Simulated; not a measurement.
# How electrons decay in CaCl₂

CaCl₂ (space group Fm3̄m, No. 225), with a = 6.710 Å. The states were computed for this cell by PBE. Shown are waves along the normal of the (111) plane, without any component across it: on the right those that travel, on the left how fast the others decay. Energies count from the highest filled level.

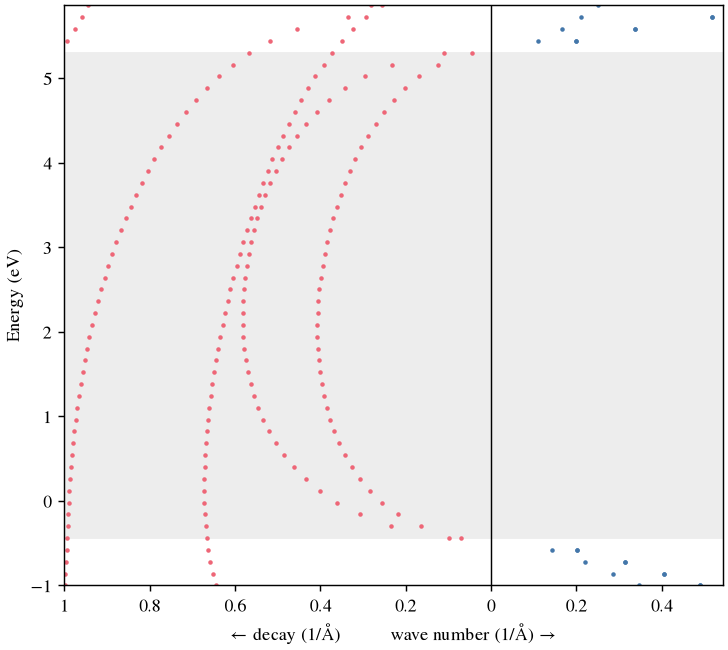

In the shaded range no wave travels along this direction; there every state dies off. The slowest one falls off by a factor e over 2.5 Å where it decays the fastest, 2.5 eV above the lower edge of that range. The chance to tunnel goes with the square of the amplitude: a layer 2.0 nm thick passes of the order of exp(−2 × 0.41 × 20) = 9 × 10⁻⁸ of the waves at that energy. PBE makes the gap too small as a rule, and with it the decay. The structure is taken as given: this run doesn't tell whether it is the form that the compound takes at room conditions.

Measured cost: 70 s on 2 threads of Arm Neoverse N1, overloaded host (SCF and transmission, PBE, CaCl2, 3 atoms, k-mesh 7×7×7, cutoff 420 eV).
